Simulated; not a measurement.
# CrBr2 (model structure): convergence and level of theory in optics, part 2 of 2

Settings are changed, step by step, from a base run on CrBr2 (model structure). The structure is a model built here, which may or may not match a known phase.

DFT, PBE+U, plane-wave PAW, default files, scalar-relativistic, independent-particle optical response without local fields.

So far. Step 4 (Spin-orbit coupling): The static polarisability goes from 1.79 to 1.80 Å, the least direct gap goes from 1.36 to 1.35 eV and the onset goes from 2.50 to 2.42 eV, at 4.6 times the base run's time. Step 5 (Scissors of 0.5 eV): The static polarisability goes from 1.79 to 1.65 Å, the least direct gap goes from 1.36 to 1.86 eV, the onset goes from 2.50 to 2.99 eV and the strongest peak goes from 8.20 to 8.70 eV, at about the same cost.

## 6. One more variant

In this try the input is made faulty on purpose, to show what that does.

Contents of input.yaml:

```yaml
crystal:
  lattice:
    - [4.0680132121, 0.0, 0.0]
    - [-2.0340066061, 3.2949311902, 0.0]
    - [0.0, 0.0, 18.0]
  atoms:
    - { symbol: Br, position: [0.0176269304, 0.0352538608, 0.4166902795] }
    - { symbol: Br, position: [0.6490386321, 0.2980772642, 0.5833097205] }
    - { symbol: Cr, position: [0.3333344375, 0.666668875, 0.4999984255], spin: 3.0 }
magnetization:
  spin_polarized: true
kpoints:
  mp_grid: { grid: [8, 8, 1] }
scf:
  occupations: { method: gaussian, width: 0.02 }
  max_iter: 60
hamiltonian:
  xc: pbe
  pseudopotentials: { kind: paw }
  hubbard: [{ species: Cr, l: d, u_eff: 3.7 }]
output:
  optics:
    e_range: [0, 12]
    de: 0.05
    sigma: 0.1
    nscf_kmesh: { grid: [14, 14, 1] }
    bands: { spectra_wanted_up_to: 12 }
basis:
  ecutwfc: 120
```

Run with:

```sh
> dft run input.yaml --threads 4 --pin off --max-ram 8192MiB --backend cpu --events-out ev --progress --plain --runs-dir out
```

Numbers of over 12 decimals in the logs are rounded to 6 here.

The program printed:

```text
Warning: the atoms were moved onto the symmetric positions of the space group found under crystal.symmetry.tolerance 1.0e-5 (fractional; no operation is sought that the atoms, as they stand in a round, miss by more than twice it, and no atom is moved by as much as it), and the run uses the moved positions. Before a round's move an operation carried an atom to 4.05e-5 Å from where it should land, the largest such dist [...]
Warning: basis.ecutwfc = 120 eV is below the records' recommended 420 eV, and the density's cutoff is lower with it unless basis.ecutrho_ratio is high enough to keep the records' density cutoff: compare with a run at a higher cutoff
Warning: basis.ecutrho_ratio 4 (ecutrho = 480 eV, dense FFT grid 15×15×72): the grid does not resolve the core-correction charge of Br (measure 4.07 e/Å^2.5), Cr (0.52); warned from 0.08. The energy and each atom's force then go with where the atoms sit on the grid: [figures from the program's tests cut] If this deck is also warned that a cutoff or its ratio is below what is recommended, mend that before anything bel [...]
[...]
Crystal: 3 atoms, lattice volume = 241.269 Å³
Basis set: ecut = 120 eV, 743 PW (Γ)
Bands: 20, of which v1, the nominal top of the filled ones, is band 14 counted from 1 (13 counted from 0)
Symmetry: 4 space group operations
[...]
k-points: 21 of 64
[...]
Starting moments: Σ|m| = 3 μB on 1 of 3 sites
[...]
SCF iter   1: F=—  HF=-8879.653224 eV  |F-HF|=—  |Δ(HF+E_count)|=         —  Δρ=1.70e-1 (↑1.70e-1 ↓6.09e-2)  dr2=1.24e2  dr2_m=6.95e0  M=2.148 μB ∫|m|=2.237 μB  β_m=0.30  ethr=3.10e-3  ⟨swp⟩=8.6  Hψ=5008  notcnv=0
[...]
SCF iter   2: F=—  HF=-8849.322486 eV  |F-HF|=—  |Δ(HF+E_count)|=    3.03e1  Δρ=8.43e-2 (↑8.43e-2 ↓4.38e-2)  dr2=2.51e1  dr2_m=1.25e0  M=3.688 μB ∫|m|=3.712 μB  β_m=1.00  ethr=3.10e-3  ⟨swp⟩=4.6  Hψ=2804  notcnv=0  defer=56
[...]
spin=Collinear: Resta preconditioning applied to the charge; magnetization (m = ρ↑ − ρ↓) channel mixes plain (no charge-response kernel on spin).
SCF iter   3: F=—  HF=-8838.176684 eV  |F-HF|=—  |Δ(HF+E_count)|=    1.11e1  Δρ=2.96e-2 (↑1.88e-2 ↓2.96e-2)  dr2=2.07e0  dr2_m=5.08e-1  M=4.000 μB ∫|m|=4.241 μB  β_m=1.00  ethr=3.10e-3  ⟨swp⟩=4.4  Hψ=2743  notcnv=0  defer=47
[...]
SCF iter  14: F=-8837.877120 eV  HF=-8837.877120 eV  |F-HF|=9.09e-12  |Δ(HF+E_count)|=  8.19e-11  Δρ=4.59e-8 (↑4.59e-8 ↓2.57e-8)  dr2=4.61e-12  dr2_m=1.84e-12  M=4.000 μB ∫|m|=4.414 μB  ethr=1.00e-12  ⟨swp⟩=10.0  Hψ=3999  notcnv=0
SCF 1 converged in 14 iterations: F = -8837.877120 eV  dr2 = 4.61e-12
[...]
Symmetry: 2 space group operations
k-points: 34 of 64
[...]
SCF iter   4: F=-8837.877175 eV  HF=-8837.877175 eV  |F-HF|=3.75e-10  |Δ(HF+E_count)|=   3.73e-9  Δρ=2.79e-7 (↑2.79e-7 ↓2.12e-7)  dr2=6.03e-10  dr2_m=2.78e-11  M=4.000 μB ∫|m|=4.414 μB  ethr=2.49e-10  ⟨swp⟩=1.0  Hψ=3683  notcnv=0
an SCF along what the orbitals of the run's state read of its open shells (or to have them read: on a GPU, or by another smearing), with 2 of the crystal's symmetry operations given up (34 k-points in place of 21), reached no lower state that the run goes on to. This is no proof of a minimum
NSCF: frozen V_eff on 57 k-points
output.optics: what the bands over the 48 summed would add to eps1, eps2 and the energy-loss function is held between a lower and an upper bound (4 Lanczos steps). eps1, eps2 and their loss function (loss_summed_bands) are given on every row as the summed bands alone make them. Along an axis, on a row where the two bounds hold the loss function to about 1 % of the greater of itself and 0.5 % of |1/eps|, its cell (loss_completed) is given, with the completed eps1 and eps2 that it is formed of (a cell that is left empty reads nan in the table and null in the record). The two bounds hold it so along every axis on all 241 rows up to 12.000 eV. [rest of the remark cut]
SCF converged after 14 iterations
Magnetization: 4.0000 μB (16.0000 up, 12.0000 down)
Absolute magnetization: 4.4122 μB (∫|ρ↑−ρ↓|, with the PAW one-centre terms)
[...]
Per-site moments (μB) at R_I (Å): [(-0.072398, 1.057886), (-0.072398, 1.057886), (3.497912, 1.057886)]
Free energy (F): -8837.877120 eV
[...]
Internal energy: -8837.877120 eV  (E = F + TS)
E sigma→0 (E₀):  -8837.877120 eV
Fermi energy:    -2.847561 eV
[...]
--- Band table (eV; the first three rows and the last of 42) ---
  k-point 0 ↑: bands = [... 10 lower, -6.6135, -5.9715, -4.8386, -4.4767, -4.4275, -3.5016, -2.1729, 0.5249, ... 2 higher]
  k-point 1 ↑: bands = [... 10 lower, -6.7204, -5.9245, -4.8796, -4.6163, -4.4704, -3.4307, -2.3526, 0.8797, ... 2 higher]
  k-point 2 ↑: bands = [... 10 lower, -6.8120, -5.8696, -5.2359, -4.6994, -4.6030, -3.2880, -2.5424, 1.1291, ... 2 higher]
  k-point 20 ↓: bands = [... 10 lower, -5.5322, -4.9318, -0.1759, -0.1086, 0.3901, 0.8039, 0.8802, 2.8612, ... 2 higher]
Occupation matrices written to <dir>
```

The job ended after 15 s (4 threads of Intel Xeon Platinum 8488C (Sapphire Rapids), shared host; peak memory 1.1 GiB).

The run finished. A setting was moved off its sound value on purpose, so it serves as a test and not as the result.

The fault put into the input: a cutoff far too low (basis = {"ecutwfc": 120}).

The base run's input doesn't have this fault.

The static polarisability goes from 1.79 to 2.35 Å, the least direct gap goes from 1.36 to 0.699 eV, the onset goes from 2.50 to 1.94 eV and the strongest peak, at 8.20 eV before, now lies at 5.61 eV, in 28 % of the base run's time.

The absorbance of the free sheet, E ∥ x has structure finer than the step of the table below, so its rows give means over 1 eV, whole bins alone (the curve runs from 0 to 12 eV). Peaks (eV: height): sound run 2.9: 4.01, 5.7: 8.85, 6.5: 10.8, 8.2: 12.4, 11.2: 12.1; this run 2.3: 5.84, 5.6: 12.6, 6.8: 7.60, 9.0: 9.06.

The runs together, line E ∥ x. Absorbance of the free sheet, E ∥ x against photon energy; means over each step:

| photon energy (eV) | sound run (%) | this run (%) |
| --- | --- | --- |
| 1 | 0.0244 | 0.188 |
| 2 | 0.103 | 2.32 |
| 3 | 2.00 | 2.13 |
| 4 | 0.711 | 2.06 |
| 5 | 3.65 | 6.14 |
| 6 | 8.33 | 7.89 |
| 7 | 8.99 | 6.26 |
| 8 | 10.3 | 5.84 |
| 9 | 10.6 | 6.22 |
| 10 | 10.7 | 6.62 |
| 11 | 11.7 | 9.58 |

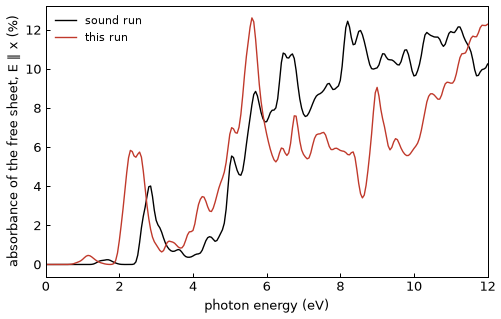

Absorbance of the free sheet, E ∥ x, plotted against photon energy.

## 7. Biaxial strain, x -4.0 %, y -4.0 %

Deforming the cell changes overlaps and with them gaps and oscillator strengths.

input.yaml, the sections that differ from step 6:

```yaml
crystal:
  lattice:
    - [3.9052926837, 0.0, 0.0]
    - [-1.9526463418, 3.1631339426, 0.0]
    - [0.0, 0.0, 18.0]
  atoms:
    - { symbol: Br, position: [0.0176269304, 0.0352538608, 0.4166902795] }
    - { symbol: Br, position: [0.6490386321, 0.2980772642, 0.5833097205] }
    - { symbol: Cr, position: [0.3333344375, 0.666668875, 0.4999984255], spin: 3.0 }
scf:
  occupations: { method: gaussian, width: 0.02 }
output:
  optics:
    e_range: [0, 12]
    de: 0.05
    sigma: 0.1
    nscf_kmesh: { grid: [16, 16, 1] }
    bands: { spectra_wanted_up_to: 12 }
# magnetization, kpoints, hamiltonian: as in step 6
# basis: removed
```

The program printed:

```text
[...]
Crystal: 3 atoms, lattice volume = 222.353 Å³
Basis set: ecut = 420 eV, 4373 PW (Γ)
Bands: 20, of which v1, the nominal top of the filled ones, is band 14 counted from 1 (13 counted from 0)
[...]
k-points: 21 of 64
[...]
SCF 1 converged in 17 iterations: F = -8944.751403 eV  dr2 = 7.87e-13
[...]
k-points: 34 of 64
[...]
SCF converged after 17 iterations
Magnetization: 4.0000 μB (16.0000 up, 12.0000 down)
[...]
Free energy (F): -8944.751403 eV
[...]
Fermi energy:    -1.144010 eV
[...]
(head of the table of spectra)
# eps_inf(xx yy zz) = 2.320637 2.428182 2.152835
# eps_inf_bands = all
# eps_inf_summed_bands(xx yy zz) = 2.289924 2.400036 2.123616
# eps_inf_completed(xx yy zz) = 2.320637 2.428182 2.152835
# k_sum = mesh_cells
# eps2_relative_error = 0.0086
# eps_inf_relative_error = 0.0044
# f_sum_n_eff(xx yy zz) = 18.004977 18.391537 18.227602 of n_electrons = 28.000000
# f_sum_n_eff_momentum_only(xx yy zz) = 15.042810 15.260483 15.219562
# n_bands = 49
# n_bands_set_by = photon_energy
# valid_up_to_ev = 17.055890
# evaluated_top_ev = 92.550000
# all_electron_strengths = true
# band_completion = completed
# lanczos_steps = 8
# wanted_up_to_ev = 12.000000
# change_inside_cells = 0.0005 (estimated)
```

The job ended after 56 s (4 threads; peak memory 2.6 GiB; 3.6 min of CPU time).

This step gave:

| Quantity | Value |
| --- | --- |
| absolute magnetization | 4.192 μB |
| site moments | -0.03222, -0.03222, 3.545 μB |
| static polarisability along x | 1.892 Å |
| onset (0.5 % absorbance, or the direct gap if higher) | 2.598 eV |
| strongest absorbance peak | 11.48 eV |
| peak absorbance | 14.18 % |
| least direct gap on the mesh | 1.320 eV |
| bands summed | 49 |
| spectra valid up to | 17.06 eV |
| program's estimate of the k-sum error in Im epsilon | 0.86 % |
| electrons in the f-sum | 18.00 |

The atoms keep their fractional positions in the strained cell; they aren't relaxed.

The absorbance of the free sheet, E ∥ x has structure finer than the step of the table below, so its rows give means over 0.5 eV, whole bins alone (the curve runs from 0 to 12 eV). Peaks (eV: height): base run 2.85: 4.01, 5.70: 8.85, 6.45: 10.8, 8.20: 12.4, 11.20: 12.1; biaxial strain, x -4.0 %, y -4.0 % 2.95: 3.85, 7.05: 11.3, 8.25: 13.3, 11.50: 14.1.

The runs together, line E ∥ x. Table of absorbance of the free sheet, E ∥ x by photon energy; means over each step:

| photon energy (eV) | base run (%) | biaxial strain, x -4.0 %, y -4.0 % (%) |
| --- | --- | --- |
| 0.5 | 0 | 0 |
| 1.0 | 4.8e-4 | 0.00191 |
| 1.5 | 0.160 | 0.247 |
| 2.0 | 0.0536 | 0.0984 |
| 2.5 | 1.08 | 0.473 |
| 3.0 | 2.57 | 2.90 |
| 3.5 | 0.741 | 0.854 |
| 4.0 | 0.474 | 0.536 |
| 4.5 | 1.26 | 1.41 |
| 5.0 | 3.97 | 3.57 |
| 5.5 | 6.76 | 7.01 |
| 6.0 | 7.74 | 7.69 |
| 6.5 | 10.2 | 9.64 |
| 7.0 | 8.35 | 10.9 |
| 7.5 | 8.84 | 8.71 |
| 8.0 | 10.2 | 9.75 |
| 8.5 | 11.5 | 12.0 |
| 9.0 | 10.3 | 11.9 |
| 9.5 | 10.4 | 11.7 |
| 10.0 | 10.3 | 11.9 |
| 10.5 | 11.6 | 12.2 |
| 11.0 | 11.7 | 12.1 |
| 11.5 | 10.9 | 13.0 |

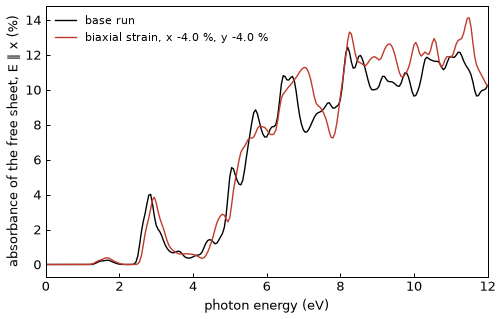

Absorbance of the free sheet, E ∥ x, plotted against photon energy.

The static polarisability goes from 1.79 to 1.89 Å, the least direct gap goes from 1.36 to 1.32 eV and the onset goes from 2.50 to 2.60 eV, at about the same cost.

## 8. Line width, 0.2 eV

The broadening is typed; it stands in for lifetimes and for the finite mesh, and it sets peak heights.

input.yaml, the sections that differ from step 7:

```yaml
crystal:
  lattice:
    - [4.0680132121, 0.0, 0.0]
    - [-2.0340066061, 3.2949311902, 0.0]
    - [0.0, 0.0, 18.0]
  atoms:
    - { symbol: Br, position: [0.0176269304, 0.0352538608, 0.4166902795] }
    - { symbol: Br, position: [0.6490386321, 0.2980772642, 0.5833097205] }
    - { symbol: Cr, position: [0.3333344375, 0.666668875, 0.4999984255], spin: 3.0 }
output:
  optics:
    e_range: [0, 12]
    de: 0.05
    sigma: 0.2
    nscf_kmesh: { grid: [14, 14, 1] }
    bands: { spectra_wanted_up_to: 12 }
# magnetization, kpoints, scf, hamiltonian: as in step 7
```

The program printed:

```text
[...]
Crystal: 3 atoms, lattice volume = 241.269 Å³
Basis set: ecut = 420 eV, 4737 PW (Γ)
Bands: 20, of which v1, the nominal top of the filled ones, is band 14 counted from 1 (13 counted from 0)
[...]
k-points: 21 of 64
[...]
SCF 1 converged in 17 iterations: F = -8944.837300 eV  dr2 = 1.95e-12
[...]
k-points: 34 of 64
[...]
SCF converged after 17 iterations
Magnetization: 4.0000 μB (16.0000 up, 12.0000 down)
[...]
Free energy (F): -8944.837300 eV
[...]
Fermi energy:    -1.770960 eV
[...]
(head of the table of spectra)
# eps_inf(xx yy zz) = 2.247858 2.369618 2.087195
# eps_inf_bands = all
# eps_inf_summed_bands(xx yy zz) = 2.218837 2.343326 2.059201
# eps_inf_completed(xx yy zz) = 2.247858 2.369618 2.087195
# k_sum = mesh_cells
# eps2_relative_error = 0.0051
# eps_inf_relative_error = 0.0044
# f_sum_n_eff(xx yy zz) = 17.932971 18.345027 18.101492 of n_electrons = 28.000000
# f_sum_n_eff_momentum_only(xx yy zz) = 14.984888 15.233007 15.113325
# n_bands = 51
# n_bands_set_by = photon_energy
# valid_up_to_ev = 16.555205
# evaluated_top_ev = 93.050000
# all_electron_strengths = true
# band_completion = completed
# lanczos_steps = 8
# wanted_up_to_ev = 12.000000
# change_inside_cells = 0.0004 (estimated)
```

Wall time 52 s (4 threads); peak memory 2.2 GiB.

This step gave:

- absolute magnetization: 4.247 μB
- site moments: -0.04681, -0.04681, 3.616 μB
- static polarisability along x: 1.787 Å
- onset (0.5 % absorbance, or the direct gap if higher): 2.437 eV
- strongest absorbance peak: 11.15 eV
- peak absorbance: 11.95 %
- least direct gap on the mesh: 1.361 eV
- bands summed: 51
- spectra valid up to: 16.56 eV
- program's estimate of the k-sum error in Im epsilon: 0.51 %
- electrons in the f-sum: 17.93

The absorbance of the free sheet, E ∥ x has structure finer than the step of the table below, so its rows give means over 0.5 eV, whole bins alone (the curve runs from 0 to 12 eV). Peaks (eV: height): base run 2.85: 4.01, 5.70: 8.85, 6.45: 10.8, 8.20: 12.4, 11.20: 12.1; line width, 0.2 eV 2.85: 3.20, 6.60: 10.5, 8.30: 11.7, 11.15: 11.9.

The runs together, line E ∥ x. Table of absorbance of the free sheet, E ∥ x by photon energy; means over each step:

| photon energy (eV) | base run (%) | line width, 0.2 eV (%) |
| --- | --- | --- |
| 0.5 | 0 | 0 |
| 1.0 | 4.8e-4 | 0.00498 |
| 1.5 | 0.160 | 0.144 |
| 2.0 | 0.0536 | 0.0684 |
| 2.5 | 1.08 | 1.15 |
| 3.0 | 2.57 | 2.43 |
| 3.5 | 0.741 | 0.787 |
| 4.0 | 0.474 | 0.542 |
| 4.5 | 1.26 | 1.31 |
| 5.0 | 3.97 | 3.89 |
| 5.5 | 6.76 | 6.70 |
| 6.0 | 7.74 | 7.88 |
| 6.5 | 10.2 | 9.95 |
| 7.0 | 8.35 | 8.55 |
| 7.5 | 8.84 | 8.77 |
| 8.0 | 10.2 | 10.2 |
| 8.5 | 11.5 | 11.4 |
| 9.0 | 10.3 | 10.4 |
| 9.5 | 10.4 | 10.5 |
| 10.0 | 10.3 | 10.4 |
| 10.5 | 11.6 | 11.5 |
| 11.0 | 11.7 | 11.7 |
| 11.5 | 10.9 | 10.9 |

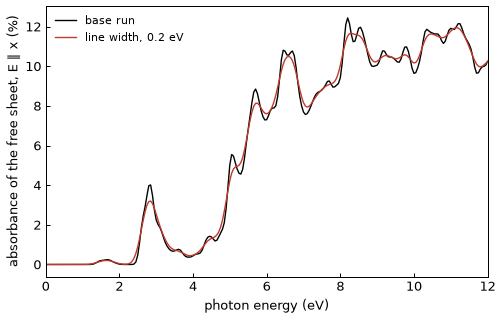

Absorbance of the free sheet, E ∥ x, plotted against photon energy.

The static polarisability stays at 1.79 Å, the least direct gap stays at 1.36 eV and the onset goes from 2.50 to 2.44 eV, at about the same cost.

## 9. The ladder

Missteps, static runs and runs along another axis are left out of this table.

Times are for 4 threads of Intel Xeon Platinum 8488C (Sapphire Rapids), shared host. The series side by side:

| no. | run | static polarisability along x (Å) | least direct gap on the mesh (eV) | onset (0.5 % absorbance, or the direct gap if higher) (eV) | time | memory (GiB) |
| --- | --- | --- | --- | --- | --- | --- |
| 1 | spectrum | 1.786 | 1.361 | 2.502 | 54 s | 2.3 |
| 2 | spin-orbit coupling | 1.799 | 1.354 | 2.420 | 4.2 min | 3.4 |
| 3 | scissors of 0.5 eV | 1.650 | 1.861 | 2.991 | 53 s | 2.3 |
| 4 | biaxial strain, x -4.0 %, y -4.0 % | 1.892 | 1.320 | 2.598 | 56 s | 2.6 |
| 5 | line width, 0.2 eV | 1.787 | 1.361 | 2.437 | 52 s | 2.2 |

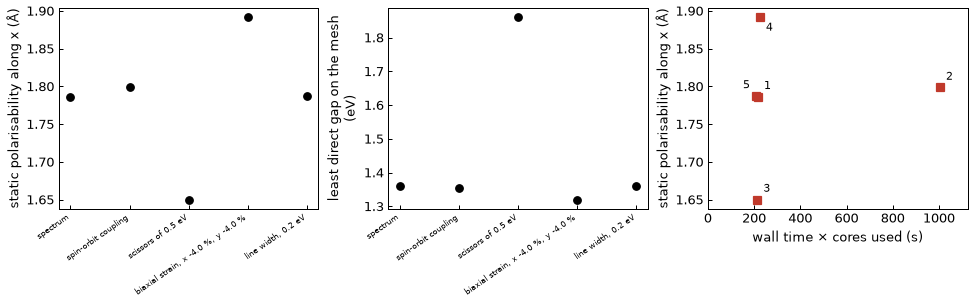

The series as plots; the last panel sets the first result against cost, with the runs numbered as in the table.

## 10. Outcome

- static polarisability along x: 1.79 Å
- onset (0.5 % absorbance, or the direct gap if higher): 2.50 eV
- strongest absorbance peak: 8.20 eV
- peak absorbance: 12.4 %

What this shows: The static polarisability, missteps apart, moves most in “scissors of 0.5 eV” (-8 %) and “biaxial strain, x -4.0 %, y -4.0 %” (+6 %). It changes by under 1 % in “spin-orbit coupling” and “line width, 0.2 eV”. The absorbance passes 0.5 % only at 2.50 eV, 1.14 eV above the least direct gap: the lowest transitions are weak or forbidden for this polarisation, or few states take part. Across the runs of step 9 the static polarisability along x runs from 1.65 Å (scissors of 0.5 eV) to 1.89 Å (biaxial strain, x -4.0 %, y -4.0 %), while the wall time spans a factor of 4.8. Excitons and phonon-assisted transitions are missing, and so are local fields. In the base run ε includes the program's bounded estimate of what the bands above those summed add. The magnetic state comes from one start and need not be the lowest. In the base run the cell is 18.0 Å high, and the in-plane polarisability is (ε − 1) times that height over 4π; a run in another cell uses its own height.

[Logs are printed without paths, hosts, clocks, repeated set-up lines and the standing remarks that a program may print on its own settings, such as how far it seeks lower states.]

[Hosts, paths, dates, database ids (printed as entryN), source tags and the programs' standing remarks are cut or masked in the printed files.]
